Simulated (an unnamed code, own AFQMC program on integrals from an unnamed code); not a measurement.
# Si₂NH₅Cl+ (singlet): AFQMC on the coupled-cluster ladder as a vertical ion, def2-TZVP, part 2 of 2

unnamed code, Gaussian basis, and an in-house AFQMC program on its integrals; all values are calculated; def2-TZVP, frozen cores. The steps go on from the part before.

## Step 7: PBE0 (unrestricted)

in.yaml reads:

```yaml
crystal:
  periodic: [false, false, false]
  atoms:
    - {symbol: Si, position_ang: [0.490867, 1.609125, 0.735352]}
    - {symbol: N, position_ang: [0.416721, 0.308632, -0.437675]}
    - {symbol: Si, position_ang: [-0.338159, -1.239852, -0.284148]}
    - {symbol: Cl, position_ang: [0.883445, -2.651873, 0.628153]}
    - {symbol: H, position_ang: [0.468325, 2.924102, 0.011677]}
    - {symbol: H, position_ang: [-0.711430, 1.464356, 1.616525]}
    - {symbol: H, position_ang: [1.071272, 0.392679, -1.213604]}
    - {symbol: H, position_ang: [-1.545498, -1.087043, 0.566924]}
    - {symbol: H, position_ang: [-0.647044, -1.766228, -1.640305]}
basis:
  gaussian: {orbitals: def2-TZVP}
total_charge: 1
magnetization: {spin_polarized: true, initial_magnetization: 0}
hamiltonian: {xc: {name: PBE0}}
output: {orbitals: {seedname: orbitals}}
```

On the command line:

```
> dft run in.yaml --threads 1 --pin off --events-out ev --progress --plain --max-ram 8192MiB --backend cpu
```

Output:

```text
Functional definition: PBE0
  name "PBE0"
  cite "Adamo & Barone, J. Chem. Phys. 110, 6158 (1999) doi:10.1063/1.478522"
  cite "Perdew, Burke & Ernzerhof, Phys. Rev. Lett. 77, 3865 (1996) doi:10.1103/PhysRevLett.77.3865"
  parent pbe
  parameter a = 0.25
  parameter kappa = 0.804
  parameter beta = 0.06672455060314922
  exchange = (1 - a)*pbe_x(kappa = kappa, mu = beta*pi^2/3) + a*exact_x
  correlation = pbe_c(beta = beta)
1179 factors; their error is unknown
mean field evaluation 1: about -29818.6852 eV, gradient 5.6e1 eV
mean field evaluation 2: about -29768.8928 eV, gradient 9.7e1 eV
mean field evaluation 4: about -29831.3620 eV, gradient 7.3e0 eV
mean field evaluation 8: about -29831.5925 eV, gradient 3.0e-1 eV
mean field evaluation 16: about -29831.6974 eV, gradient 1.0e-4 eV
mean field -29831.69738030 eV, -1096.2946580754 hartree, gradient 2.1e-5 eV, S^2 0.000000; 1 other end points of the search recorded, 0 dependent functions left out
reference -29831.69741534 eV, -1096.2946593629 hartree; 28, 28 occupied and 144, 144 virtual orbitals, 1179 factors
Total energy: -29831.69741534 eV, -1096.2946593629 hartree
```

Wall time 10 s (1 thread of AMD EPYC 7R13 (Zen 3), shared host); peak memory 4.3 GiB.

From the report: ⟨S²⟩ of the determinant 0.000 (pure singlet: 0.00).

## Step 8: B3LYP (unrestricted)

in.yaml: that of step 7 with these lines changed.

```diff
@@ -16,3 +16,2 @@
 magnetization: {spin_polarized: true, initial_magnetization: 0}
-hamiltonian: {xc: {name: PBE0}}
-output: {orbitals: {seedname: orbitals}}
+hamiltonian: {xc: {name: B3LYP}}
```

The command is unchanged.

Output:

```text
Functional definition: B3LYP
  name "B3LYP"
  cite "Stephens, Devlin, Chabalowski & Frisch, J. Phys. Chem. 98, 11623 (1994) doi:10.1021/j100096a001"
  cite "Becke, Phys. Rev. A 38, 3098 (1988) doi:10.1103/PhysRevA.38.3098"
  cite "Lee, Yang & Parr, Phys. Rev. B 37, 785 (1988) doi:10.1103/PhysRevB.37.785"
  cite "Vosko, Wilk & Nusair, Can. J. Phys. 58, 1200 (1980) doi:10.1139/p80-159"
  parameter a0 = 0.2
  parameter ax = 0.72
  parameter ac = 0.81
  exchange = (1 - a0 - ax)*slater_x + ax*b88_x + a0*exact_x
  correlation = (1 - ac)*vwn_rpa_c + ac*lyp_c
1160 factors; their error is unknown
mean field evaluation 1: about -29830.8411 eV, gradient 6.1e1 eV
mean field evaluation 2: about -29770.1126 eV, gradient 1.1e2 eV
mean field evaluation 4: about -29845.5047 eV, gradient 9.6e0 eV
mean field evaluation 8: about -29845.9048 eV, gradient 2.8e-1 eV
mean field evaluation 16: about -29845.9853 eV, gradient 1.3e-4 eV
mean field -29845.98525396 eV, -1096.8197277476 hartree, gradient 2.3e-5 eV, S^2 0.000000; 1 other end points of the search recorded, 0 dependent functions left out
reference -29845.98554858 eV, -1096.8197385747 hartree; 28, 28 occupied and 144, 144 virtual orbitals, 1160 factors
Total energy: -29845.98554858 eV, -1096.8197385747 hartree
```

It took 10 s on 1 thread of AMD EPYC 7R13 (Zen 3), shared host; peak memory 4.3 GiB.

From the report: ⟨S²⟩ of the determinant 0.000 (pure singlet: 0.00).

## Step 9: wB97M-V (unrestricted)

in.yaml: that of step 8 with these lines changed.

```diff
@@ -16,2 +16,3 @@
 magnetization: {spin_polarized: true, initial_magnetization: 0}
-hamiltonian: {xc: {name: B3LYP}}
+hamiltonian: {xc: {name: wB97M-V}}
+output: {orbitals: {seedname: orbitals}}
```

Same command.

Output:

```text
Functional definition: wB97M-V
  name "wB97M-V"
  cite "Mardirossian & Head-Gordon, J. Chem. Phys. 144, 214110 (2016) doi:10.1063/1.4952647"
  cite "Becke, J. Chem. Phys. 107, 8554 (1997) doi:10.1063/1.475007"
  cite "Vydrov & Van Voorhis, J. Chem. Phys. 133, 244103 (2010) doi:10.1063/1.3521275"
  # Of w^i u^j: cxij and so on, Table III.
  parameter omega = 0.3/bohr
  parameter cx = 0.15
  parameter cx01 = 1.007
  parameter cx10 = 0.259
  parameter css00 = 0.443
  parameter css04 = -1.437
  parameter css10 = -4.535
  parameter css20 = -3.390
  parameter css43 = 4.278
  parameter cos00 = 1.000
  parameter cos10 = 1.358
  parameter cos20 = 2.924
  parameter cos21 = -8.812
  parameter cos60 = -1.390
  parameter cos61 = 9.142
  parameter b = 6.0
  parameter c = 0.01
  gx(w, u) = 1 - cx + cx01*u + cx10*w
  gss(w, u) = css00 + css04*u^4 + css10*w + css20*w^2 + css43*w^4*u^3
  gos(w, u) = cos00 + cos10*w + (cos20 + cos21*u)*w^2 + (cos60 + cos61*u)*w^6
  exchange = spin_sum(e_x_unif_sr(omega)*gx(b97_w, b97_u_x)) + cx*exact_x_sr(omega) + exact_x_lr(omega)
  correlation = spin_sum(e_c_pw_mod_same_spin*gss(b97_w, b97_u_same))
      + integral(e_c_pw_mod_opposite_spin*gos(b97_w_opposite, b97_u_opposite)) + vv10(b, c)
1142 factors; their error is unknown
280 factors; integrals over basis functions are off by at most 2.2e-5 eV
mean field evaluation 1: about -29832.1590 eV, gradient 4.9e1 eV
mean field evaluation 2: about -29819.7977 eV, gradient 6.7e1 eV
mean field evaluation 4: about -29841.7351 eV, gradient 2.9e0 eV
mean field evaluation 8: about -29841.7766 eV, gradient 4.1e-2 eV
mean field evaluation 16: about -29841.8321 eV, gradient 7.0e-5 eV
mean field -29841.83205205 eV, -1096.6671003925 hartree, gradient 7.0e-5 eV, S^2 0.000000; 0 other end points of the search recorded, 0 dependent functions left out
reference -29841.83210545 eV, -1096.6671023549 hartree; 28, 28 occupied and 144, 144 virtual orbitals, 1142 factors
Total energy: -29841.83210545 eV, -1096.6671023549 hartree
```

Run time: 25 s. Hardware: 1 thread of AMD EPYC 7R13 (Zen 3), shared host; peak memory 4.3 GiB.

From the report: ⟨S²⟩ of the determinant 0.000 (pure singlet: 0.00).

## Step 10: B2PLYP (unrestricted)

in.yaml: that of step 9 with these lines changed.

```diff
@@ -16,3 +16,3 @@
 magnetization: {spin_polarized: true, initial_magnetization: 0}
-hamiltonian: {xc: {name: wB97M-V}}
-output: {orbitals: {seedname: orbitals}}
+hamiltonian: {xc: {name: B2PLYP}}
+correlation: {electrons: outside_noble_gas}
```

Same command.

Output:

```text
Functional definition: B2PLYP
  name "B2PLYP"
  cite "Grimme, J. Chem. Phys. 124, 034108 (2006) doi:10.1063/1.2148954"
  cite "Becke, Phys. Rev. A 38, 3098 (1988) doi:10.1103/PhysRevA.38.3098"
  cite "Lee, Yang & Parr, Phys. Rev. B 37, 785 (1988) doi:10.1103/PhysRevB.37.785"
  parameter a = 0.53
  parameter c = 0.27
  exchange = (1 - a)*b88_x + a*exact_x
  correlation = (1 - c)*lyp_c + c*(mp2_os + mp2_ss)
1096 factors; integrals over basis functions are off by at most 1.3e-3 eV
mean field evaluation 1: about -29817.7987 eV, gradient 4.9e1 eV
mean field evaluation 2: about -29817.9134 eV, gradient 4.9e1 eV
mean field evaluation 4: about -29826.5663 eV, gradient 1.2e1 eV
mean field evaluation 8: about -29827.4369 eV, gradient 6.8e-1 eV
mean field evaluation 16: about -29827.4394 eV, gradient 6.9e-4 eV
mean field evaluation 32: about -29827.1328 eV, gradient 2.0e0 eV
mean field -29827.43939016 eV, -1096.1381798239 hartree, gradient 8.4e-7 eV, S^2 0.000000; 2 other end points of the search recorded, 0 dependent functions left out
16 core orbitals not correlated: weight in the atoms' cores, before any rotation towards them, 1.000 or more for the frozen orbitals, at most 0.000 for the correlated occupied ones
reference -29827.43957669 eV, -1096.1381866787 hartree; 12, 12 occupied and 144, 144 virtual orbitals, 1096 factors
second order -20.43363350 eV of doubles, -0.00000000 eV of singles
Total energy: -29832.95665774 eV, -1096.3409356675 hartree
```

Run time: 20 s. Hardware: 1 thread of AMD EPYC 7R13 (Zen 3), shared host; peak memory 4.3 GiB.

From the report: ⟨S²⟩ of the determinant 0.000 (pure singlet: 0.00).

## Step 11: Phaseless AFQMC, CISD trial on RHF

It reads the integrals that the CCSD(T) run on this determinant wrote.

On the command line:

```
> afqmc ham --method phaseless --trial cisd --walkers 800 --populations 20 --least-time 60 --time-step 0.005 --steps-per-block 50 --equilibration-blocks 28 --max-blocks 4000 --target-error 0.0003 --factor-cut 1e-05 --seed 4545 --release-times 0.21,0.42,0.63,0.9 --release-step 0.03 --release-every 5 --taylor-order 6
```

Output:

```text
orbitals 156  electrons 12 12  factors 1089 of 1096
reference energy -1094.56678610 Eh
CCSD correlation -0.65921335 Eh in 16 cycles, weight of the determinant in the CISD state 0.7663
energy of the start -1095.225992 Eh
 block  time / (1/Eh)  mean weight  energy / Eh
     1     0.250  1.0001  -1095.201406
     2     0.500  0.9995  -1095.212879
     3     0.750  1.0000  -1095.222346
     4     1.000  1.0003  -1095.233805
     5     1.250  0.9988  -1095.241312
     6     1.500  0.9989  -1095.252753
     7     1.750  0.9996  -1095.248809
     8     2.000  0.9998  -1095.249591
     9     2.250  1.0010  -1095.250354
    10     2.500  0.9990  -1095.249826
    17     4.250  0.9995  -1095.250710
    25     6.250  0.9997  -1095.254596
    33     8.250  0.9994  -1095.255347
    41    10.250  0.9992  -1095.250618
    49    12.250  1.0005  -1095.252153
    57    14.250  0.9998  -1095.257044
    65    16.250  0.9998  -1095.252428
    73    18.250  0.9997  -1095.258412
    81    20.250  1.0010  -1095.261988
    89    22.250  0.9999  -1095.248049
    97    24.250  1.0003  -1095.260215
   105    26.250  1.0000  -1095.259442
   113    28.250  0.9995  -1095.259523
   121    30.250  1.0000  -1095.262278
   129    32.250  0.9999  -1095.250850
   137    34.250  0.9984  -1095.255173
   145    36.250  1.0005  -1095.256010
   153    38.250  0.9987  -1095.252343
   161    40.250  1.0006  -1095.256469
   169    42.250  0.9992  -1095.260752
   177    44.250  0.9994  -1095.254950
   185    46.250  1.0008  -1095.254790
   193    48.250  1.0000  -1095.262625
   201    50.250  0.9994  -1095.257957
   209    52.250  1.0014  -1095.264023
   217    54.250  1.0001  -1095.259707
   225    56.250  1.0010  -1095.260922
   233    58.250  0.9988  -1095.262456
   241    60.250  1.0009  -1095.255001
   249    62.250  0.9993  -1095.264094
   257    64.250  0.9992  -1095.250294
   265    66.250  1.0012  -1095.252443
   273    68.250  0.9985  -1095.257068
   281    70.250  0.9989  -1095.255604
   289    72.250  0.9995  -1095.258958
   297    74.250  1.0010  -1095.271664
   305    76.250  0.9995  -1095.255739
   313    78.250  0.9996  -1095.254224
   321    80.250  1.0001  -1095.259979
error from the spread of 20 populations
released: time / (1/Eh)  energy / Eh  error  mean overlap
  0.21  -1095.258287  0.000509  0.9968
  0.42  -1095.258724  0.000488  0.9901
  0.63  -1095.259015  0.000566  0.9823
  0.90  -1095.258745  0.000684  0.9761
energy -1095.257345 +/- 0.000417 Eh
```

Hardware: 1 × NVIDIA H100 80GB HBM3 with 2 threads of AMD EPYC 7R13 (Zen 3), shared host.

Energy -29803.4707 ± 0.0113 eV. Caveats: constraint bias not in the error.

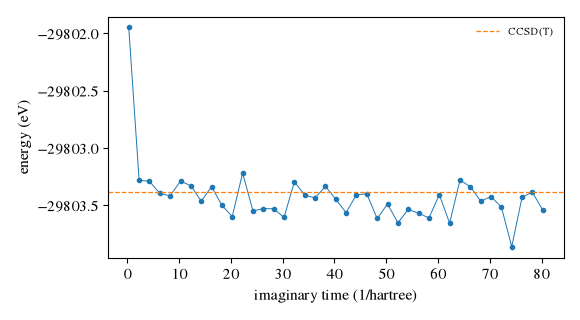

Block energies along the walk.

## Step 12: UHF

in.yaml: that of step 10 with these lines changed.

```diff
@@ -16,3 +16,3 @@
 magnetization: {spin_polarized: true, initial_magnetization: 0}
-hamiltonian: {xc: {name: B2PLYP}}
-correlation: {electrons: outside_noble_gas}
+hamiltonian: {xc: hf}
+output: {orbitals: {seedname: orbitals}}
```

On the command line:

```
> dft run in.yaml --threads 1 --pin off --events-out ev --progress --plain --max-ram 24576MiB --backend cuda --devices 0, --max-vram 18GiB
```

Output:

```text
Functional definition: HF
  name "HF"
  cite "Fock, Z. Phys. 61, 126 (1930) doi:10.1007/BF01340294"
  parent pbe
  exchange = exact_x
  correlation = 0
1340 factors; their error is unknown
mean field evaluation 1: about -29778.3629 eV, gradient 3.6e1 eV
mean field evaluation 2: about -29781.3593 eV, gradient 2.6e1 eV
mean field evaluation 4: about -29784.2017 eV, gradient 1.0e0 eV
mean field evaluation 8: about -29784.6790 eV, gradient 3.9e-1 eV
mean field evaluation 16: about -29784.6793 eV, gradient 2.3e-5 eV
mean field evaluation 32: about -29784.3592 eV, gradient 2.3e0 eV
mean field -29784.67925362 eV, -1094.5667737897 hartree, gradient 2.3e-5 eV, S^2 0.000000; 0 other end points of the search recorded, 0 dependent functions left out
reference -29784.67925362 eV, -1094.5667737897 hartree; 28, 28 occupied and 144, 144 virtual orbitals, 1340 factors
Total energy: -29784.67925362 eV, -1094.5667737897 hartree
```

Wall time 2 s (1 × NVIDIA H100 80GB HBM3 with 1 thread of AMD EPYC 7R13 (Zen 3), shared host); peak host memory 4.3 GiB.

From the report: ⟨S²⟩ of the determinant 0.000 (pure singlet: 0.00).

## Step 13: All levels side by side

On the RHF determinant, counted from CCSD(T) (a yardstick, not exact):

```
                                               level  energy (eV)  from CCSD(T) (meV)  statistical error (meV)
                                                  HF  -29784.6796            +18700.2                                  
                                                 MP2  -29801.1537             +2226.1                                  
                                                CCSD  -29802.6177              +762.2                                  
                                             CCSD(T)  -29803.3798                 0.0                                  
Phaseless AFQMC, CISD trial, step 0.005, 800 walkers  -29803.4707               -90.8                     11.3
```

The functionals' totals stand on their own zeros and serve differences with other points: PBE -29829.162 eV; r2SCAN -29841.211 eV; PBE0 -29831.697 eV; B3LYP -29845.986 eV; wB97M-V -29841.832 eV; B2PLYP -29832.957 eV.

## Step 14: Outcome

The summary covers parts 1 to 2.

```
                                       quantity             value
Phaseless AFQMC, CISD trial on RHF from CCSD(T)  -90.8 ± 11.3 meV
```

On RHF the phaseless walk with the CISD trial lies -90.8 meV from CCSD(T), 8 times its error bar. Error bars are statistical and leave out the constraint, the time step and what remains of the start.
